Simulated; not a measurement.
# Charge state −1 of V_O in SnO2 (P4_2/mnm), part 2 of 2

How does the lattice of SnO2 (P4_2/mnm) respond to V_O at charge −1, and which states lie at the filling edge? The model is a cell of 72 host atoms with 1 O taken out.

Plane-wave PAW DFT, r2SCAN; relaxation and single points of a defect supercell at fixed charge in a uniform background.

So far: The structure; Geometry, r2SCAN.

### 2. Geometry, r2SCAN (continued)

Level of this step: plane-wave PAW DFT, r2SCAN; relaxation of all atoms of a defect supercell at fixed charge in a uniform background; PAW set soft_1.

Step by step:

```csv
step,energy less that of the first step (eV),largest force component (eV/Å)
1,0.0000,1.6570
2,-1.0618,0.7656
3,-1.3161,0.1338
4,-1.3277,0.0984
5,-1.3331,0.0361
6,-1.3322,0.0537
7,-1.3341,0.0074
```

Relaxation step 6 was tried and not accepted.

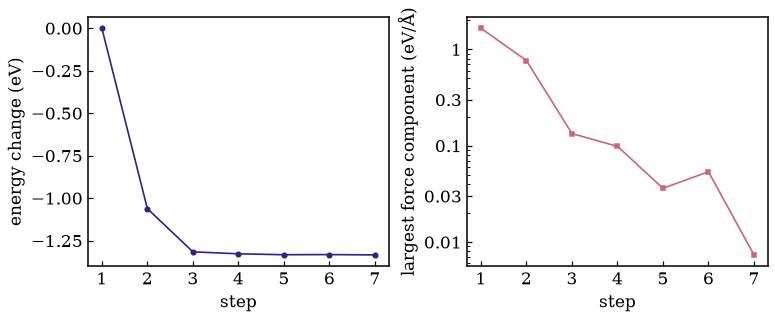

Energy and largest force along the relaxation.

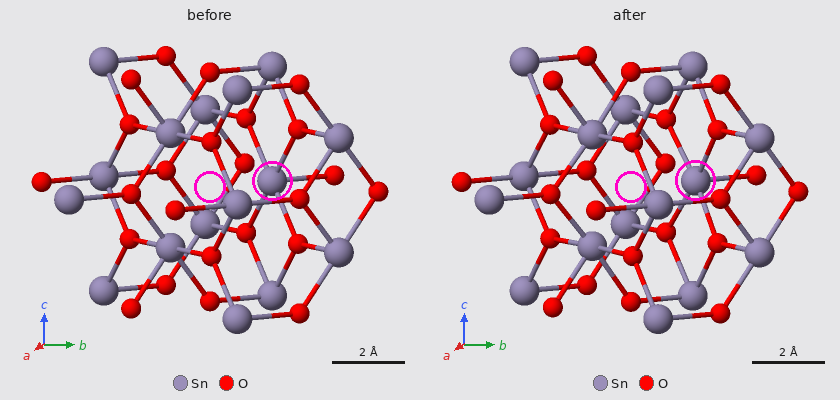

Before and after: the atoms that start within 5 Å of the centre. Sn25, which moves most, is ringed if it is among them. A ring with no atom in it marks the empty centre.

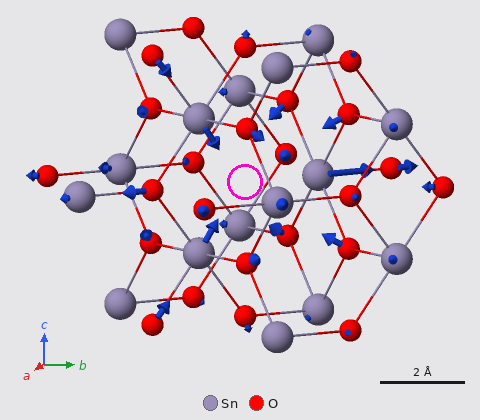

Displacements in the relaxation from the typed sites near the centre, exaggerated, the mean shift taken out; the longest in the cell stands for 0.10 Å. A ring marks the centre wherever it is empty.

The atoms that moved most (Å, from the sites as typed, ahead of the random displacement, the mean shift of all atoms taken out):

```csv
atom,dx,dy,dz,length
Sn25,-0.070,0.070,0.000,0.099
Sn67,-0.022,0.022,-0.042,0.052
O44,0.037,-0.036,0.000,0.052
Sn61,-0.020,0.020,0.041,0.050
O29,0.019,-0.033,0.022,0.044
O34,0.032,-0.019,-0.021,0.043
O50,-0.020,0.022,-0.031,0.043
O38,-0.021,0.019,0.031,0.042
```

The largest force component ends at 0.0074 eV/Å, within the tolerance of 0.02 eV/Å. The energy fell by 1.33 eV, counted from the randomly displaced start.

Neighbours of the ideal centre at the end:

| atom | distance (Å) |
| --- | --- |
| Sn67 | 2.048 |
| Sn61 | 2.049 |
| Sn25 | 2.183 |
| O44 | 2.707 |
| O29 | 2.914 |
| O34 | 2.915 |
| O28 | 2.916 |
| O35 | 2.918 |
| O12 | 2.971 |
| O70 | 2.973 |
| O64 | 2.976 |
| O18 | 2.977 |

### 3. Single point

The relaxed structure is kept and the sampling changed to a 2×2×2 shifted mesh. This run also reports how far each state near the gap is spread, and the spin density at the nuclei.

The sampling is now a 2×2×2 shifted mesh.

qm1_M1.point/input.yaml

```yaml
crystal:
  checkpoint: "../qm1_M1.relax.run"
  host: checkpoint
total_charge: -1
basis:
  ecutwfc: 500
  xc_grid: 2
hamiltonian:
  xc: r2scan
  pseudopotentials: { kind: paw, paw: { folder: soft_1 } }
kpoints:
  mp_grid: { grid: [2, 2, 2], shift: [0.5, 0.5, 0.5] }
magnetization:
  spin_polarized: true
  initial_magnetization: 1
  spin_locking: { lock_magnetization: hard }
scf:
  occupations: { method: fermi_dirac, width: 0.01 }
  max_iter: 80
output:
  forces: true
  eigenvalues: true
  charged_corrections:
    epsilon: [4.6, 4.6, 4.91]
    static_epsilon: [13.48, 13.48, 10.42]
    defect_position: [0.402971, 0.597029, 0.5]
  eigenstates: { localisation: true }
  populations: true
  efg: {}
checkpoint:
  read: "../qm1_M1.relax.run"
  write: "../qm1_M1.point.run"
  compress: false
  write_wavefunctions: false
  write_every: 100000
```

Command:

```
$ dft run input.yaml --threads 4 --pin off --max-ram 15073MiB --backend cpu --events-out ev --progress --plain --runs-dir out
```

Numbers of over 12 decimals in the logs are rounded to 6 here.

What it wrote:

```text
[...]
crystal.checkpoint: the structure is that of <dir>, a `relax` run, at its step 7: its result, under r2scan at a charge of -1 e; 71 atoms read, 0 with a starting moment; crystal.structure_sha256 for this input is
Sn: output.efg is read without spin–orbit coupling, which moves field gradients at and beside such atoms by some per cent and up to a factor of two; PAW files take it under magnetization.noncollinear and magnetization.spin_orbit
[...]
Crystal: 71 atoms, lattice volume = 909.129 Å³
Basis set: ecut = 500 eV, 23095 PW (Γ), exchange–correlation on 144×144×144 points (8 copies of the dense FFT grid, shifted against one another)
Bands: 381, of which v1, the nominal top of the filled ones, is band 310 counted from 1 (309 counted from 0)
Symmetry: 1 space group operations
[...]
k-points: 4 of 8 (time reversal used)
[...]
Stability of the state it starts from, as read at its close in the collinear treatment: not read, because the mixer in use, unlike msr1, does not test its closes by its own steps (another_mixer); its run was given moments
Starting moments: Σ|m| = 1 μB on 71 of 71 sites; this step starts from the density that it was given
[...]
SCF iter  10: F=-171648.457012 eV  HF=-171648.457012 eV  |F-HF|=6.11e-9  |Δ(HF+E_count)|=   3.97e-8  Δρ=6.12e-7 (↑5.75e-7 ↓6.12e-7)  dr2=8.52e-9  dr2_τ=7.15e-11  dr2_m=2.70e-10  M=1.000 μB ∫|m|=1.052 μB  ethr=5.84e-12  ⟨swp⟩=4.0  Hψ=7894  notcnv=0
SCF 1 converged in 10 iterations: F = -171648.457012 eV  dr2 = 8.52e-9
[...]
this state was not tested for a lower state beside it, because the mixer in use, unlike msr1, does not test its closes by its own steps (another_mixer; see scf.mixing.algorithm and scf.lower_state_search)
SCF converged after 10 iterations
Magnetization: 1.0000 μB (310.0000 up, 309.0000 down)
Absolute magnetization: 1.0403 μB (∫|ρ↑−ρ↓|, with the PAW one-centre terms)
[...]
Per-site moments (μB) at R_I (Å): [(0.006672, 0.862505), (0.010353, 0.863394), (0.00707741, 0.862314), [... 68 left out ...]
Free energy (F): -171648.457012 eV
[...]
Internal energy: -171648.457012 eV  (E = F + TS)
E sigma→0 (E₀):  -171648.457012 eV
Fermi energy:    10.874484 (↑ 11.190010, ↓ 10.178270) eV
[...]
--- Forces (eV/Å), atoms counted from 1 ---
  atom   1  Sn     0.00185301     0.00763158    -0.00388756
  atom   2  Sn     0.00439127    -0.00252431     0.00001260
  [... 9 atoms left out ...]
  atom  12  O     -0.01925310    -0.03881245    -0.02512518
  [... 12 atoms left out ...]
  atom  25  Sn     0.05018759    -0.04915278    -0.00052025
  [... 2 atoms left out ...]
  atom  28  O     -0.04164498    -0.02120844    -0.05711268
  atom  29  O      0.02344842     0.04181381    -0.09392355
  [... 4 atoms left out ...]
  atom  34  O     -0.04051727    -0.02120166     0.09467521
  atom  35  O      0.02593585     0.04083459     0.05929871
  [... 8 atoms left out ...]
  atom  44  O     -0.01343338     0.00856225    -0.00038666
  [... 16 atoms left out ...]
  atom  61  Sn     0.01115574     0.01102240    -0.01125406
  [... 5 atoms left out ...]
  atom  67  Sn    -0.01145857    -0.01174191     0.01444629
  [... 2 atoms left out ...]
  atom  70  O      0.03704528     0.02129252     0.02456517
  [... 1 atom left out ...]
  max |Σ_I F_I| component: 1.96e-3 eV/Å
--- PAW observables at the nuclei: V_zz in 10²¹ V/m², potentials from the cell's mean, atoms counted from 1 ---
  [... 22 lines on atoms farther from the defect left out ...]
  atom  12  O  V_zz =   -10.754744   η = 0.1028   by run symmetry: allowed
            electrostatic potential = -626.174666 V   contact ρ = 2156.518147 e/Å³   contact ρ_s (e/Å³): all electrons +0.196497, valence +0.223035
  [... 24 lines on atoms farther from the defect left out ...]
  atom  25  Sn V_zz =    -7.996769   η = 0.5944   by run symmetry: allowed
[...]
atom  28  O  V_zz =   -10.701862   η = 0.1644   by run symmetry: allowed
[...]
atom  29  O  V_zz =   -10.701311   η = 0.1747   by run symmetry: allowed
[...]
atom  34  O  V_zz =   -10.700981   η = 0.1746   by run symmetry: allowed
[...]
atom  35  O  V_zz =   -10.705232   η = 0.1638   by run symmetry: allowed
[...]
atom  44  O  V_zz =   -10.950998   η = 0.0683   by run symmetry: allowed
[...]
atom  61  Sn V_zz =    -5.291412   η = 0.9755   by run symmetry: allowed
[...]
atom  67  Sn V_zz =    -5.303185   η = 0.9535   by run symmetry: allowed
[...]
atom  70  O  V_zz =   -10.749380   η = 0.1002   by run symmetry: allowed
[...]
F Makov-Payne    = n/a  (the rows are of the electrons' constant alone; dft place-levels tells what screens the charge)
[...]
--- Band table (eV; the first three rows and the last of 8) ---
[...]
[... further k-points left out ...]
--- Löwdin populations: 71 sites ---
  site symbol       q [e]    m [muB]
     0     Sn     12.2051     0.0195
     1     Sn     12.2068     0.0301
  [... 9 atoms left out ...]
    11      O      6.8527     0.0176
  [... 12 atoms left out ...]
    24     Sn     12.3631     0.0394
  [... 2 atoms left out ...]
    27      O      6.8476     0.0115
    28      O      6.8475     0.0116
  [... 4 atoms left out ...]
    33      O      6.8475     0.0116
    34      O      6.8476     0.0116
  [... 8 atoms left out ...]
    43      O      6.8530     0.0288
  [... 16 atoms left out ...]
    60     Sn     12.5279     0.0558
  [... 5 atoms left out ...]
    66     Sn     12.5309     0.0568
  [... 2 atoms left out ...]
    69      O      6.8527     0.0178
  [... 1 atom left out ...]
  spilling = 0.004967 (of n_electrons = 619.000000)
```

It took 6.5 min on 4 threads of Arm Neoverse V2, shared host; peak memory 8.3 GiB.

In the SCF lines HF is the Harris–Foulkes energy and dr2 the Hartree energy of the density residual, in eV; the loop may stop once dr2 is under the threshold and the program's other checks hold. Hψ counts applications of the Hamiltonian.

Under r2SCAN at a 2×2×2 shifted mesh the largest force component on this structure is 0.09 eV/Å.

From eigenstates.tsv, first k-point; energies on the run's zero. The participation number counts the atoms that a state is spread over, of 71; bands count from 0.

```csv
spin,band,energy (eV),occupation,participation,largest share on,share
down,303,7.645,1.00,36.4,O50,0.05
down,304,7.707,1.00,30.8,O40,0.06
down,305,7.722,1.00,36.8,O18,0.04
down,306,7.757,1.00,35.4,O44,0.06
down,307,8.033,1.00,45.7,O50,0.03
down,308,9.473,1.00,15.3,Sn67,0.15
down,309,10.939,0.00,57.2,Sn67,0.05
down,310,11.576,0.00,18.0,Sn25,0.19
down,311,11.754,0.00,19.5,Sn61,0.14
down,312,12.494,0.00,60.4,Sn61,0.04
down,313,12.577,0.00,56.9,Sn2,0.05
up,304,7.691,1.00,31.0,O40,0.06
up,305,7.705,1.00,37.2,O50,0.04
up,306,7.740,1.00,36.0,O44,0.05
up,307,8.017,1.00,45.7,O50,0.03
up,308,9.324,1.00,14.7,Sn67,0.15
up,309,10.867,1.00,58.9,Sn67,0.04
up,310,11.513,0.00,18.0,Sn25,0.19
up,311,11.676,0.00,19.3,Sn61,0.14
up,312,12.441,0.00,60.8,Sn61,0.04
up,313,12.528,0.00,55.5,Sn2,0.05
up,314,12.640,0.00,52.7,Sn25,0.06
```

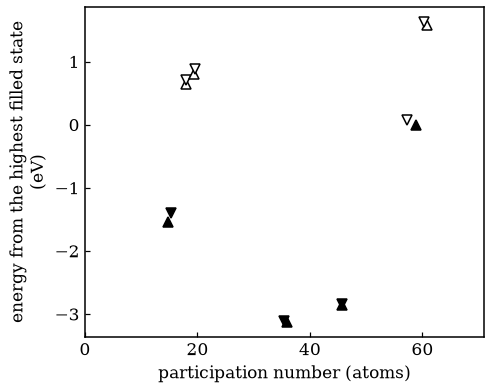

States next to the filling edge at the first k-point: energy against spread. Filled marks are occupied, open marks empty; triangles up and down are the spins.

Under r2SCAN at the first k-point of a 2×2×2 shifted mesh, the highest filled state is spin up, spread over 59 of 71 atoms, and the lowest empty one, 0.07 eV above it, is spin down, spread over 57 of 71 atoms.

Valence electrons by atom (Löwdin), nearest atoms first, with the excess over far atoms of the same element, which can also hold differences between inequivalent host sites (the log counts sites from 0):

| atom | distance from the centre (Å) | electrons | excess |
| --- | --- | --- | --- |
| Sn67 | 2.05 | 12.531 | 0.327 |
| Sn61 | 2.05 | 12.528 | 0.324 |
| Sn25 | 2.18 | 12.363 | 0.159 |
| O44 | 2.71 | 6.853 | -0.005 |
| O29 | 2.91 | 6.848 | -0.010 |
| O34 | 2.92 | 6.848 | -0.010 |
| O28 | 2.92 | 6.848 | -0.010 |
| O35 | 2.92 | 6.848 | -0.010 |

The atoms' spheres hold 0.58 of the 1 μB, none over 0.03 μB.

Contact couplings A = (2/3) μ0 ge μB gN μN ρs / (2S h), for each element's most abundant magnetic isotope:

```csv
atom,isotope,distance from the centre (Å),contact spin density (e/Å³),A (MHz)
Sn2,119Sn,7.34,6.76,-1678.6
Sn25,119Sn,2.18,5.55,-1379.7
Sn8,119Sn,5.77,5.37,-1333.9
Sn14,119Sn,5.77,5.36,-1331.5
Sn37,119Sn,6.31,5.10,-1266.8
Sn20,119Sn,6.31,5.10,-1266.4
Sn19,119Sn,3.86,5.03,-1249.7
Sn30,119Sn,3.86,5.02,-1247.4
Sn48,119Sn,5.73,4.97,-1234.6
Sn36,119Sn,5.73,4.97,-1234.6
```

From the caveats of place-levels on the r2SCAN run of this state at a 2×2×2 shifted mesh, each cut to its opening words:

- charge −1 (1 μB): it parts from the run at its places by a charge that spreads by about 3.7 Å along one vector (1.7 Å or more is wide), by its potential at epsilon [4.6, 4.6, [...]
- charge −1 (1 μB): a band-filling correction moves a carrier to the host's band edge, which changes its energy by -1.416 eV
- charge −1 (1 μB): its displacements don't fall off away from the defect: farther atoms stand 0.017 Å off the host's places
- charge −1 (1 μB): flagged: stability check not made

### 4. Summary of results

```yaml
charge: −1
total_moment: 1.00 μB, locked in the input
energy_gained_in_the_first_finished_relaxation_of_this_state_as_set_up: 1.33 eV, from the randomly displaced start
largest_displacement_from_the_ideal_sites: 0.10 Å
atoms_nearest_to_the_centre: Sn 2.05, Sn 2.05, Sn 2.18, O 2.71, O 2.91, O 2.92, O 2.92, O 2.92, O 2.97, O 2.97 Å
highest_filled_state_at_the_first_k_point: spin up, spread over 59 of 71 atoms
lowest_empty_state_at_the_first_k_point: 0.07 eV above it, spin down, spread over 57 of 71 atoms
```

What this shows: At charge −1 the cell relaxes by 1.33 eV from its start (a figure that depends in part on that start) in its first finished relaxation; after the last one (r2SCAN) atoms stand up to 0.10 Å from the ideal sites; at the first k-point the highest filled state is spread over 59 of 71 atoms and the lowest empty one lies 0.07 eV above it. place-levels (r2SCAN) holds charge −1 at 1 μB, and puts (0/−1) at 1.33 eV (with band filling) (no change of the lowest state) above the valence top, with a gap of 1.30 eV. The energy fell by 1.334 eV from the randomly displaced start; against the sites as typed, Sn25 ends farthest off, by 0.10 Å, once the mean shift is taken out. Against a neutral run at the same places, place-levels reads the difference in charge as wide (3.66 Å where it is widest against the cell, wide from 1.69 Å); the carrier so read can be that of either run. Under r2SCAN at a 2×2×2 shifted mesh, the place-levels run that reads this state adds a band-filling term of -1.42 eV, which it does where it finds carriers beyond a band edge of the host. Under r2SCAN the spin or a carrier reads as spread out; as far as it is, those hyperfine couplings shrink as the cell grows and aren't those of a centre alone. What this leaves open: r2SCAN makes the gap too small and tends to spread out bound carriers; spin–orbit coupling, which can matter with heavy atoms, is left out.

[Logs are printed without paths, hosts, clocks, repeated set-up lines and the standing remarks that a program may print on its own settings, such as how far it seeks lower states.]

[Hosts, paths, dates, database ids (printed as entryN), source tags and the programs' standing remarks are cut or masked in the printed files.]

[A defect's name tells the site on which it was built; relaxed atoms can leave that site.]

[For some hosts the program warned that the k-mesh of the response run may be too coarse for force constants and the static dielectric constant; such warnings are not shown here.]
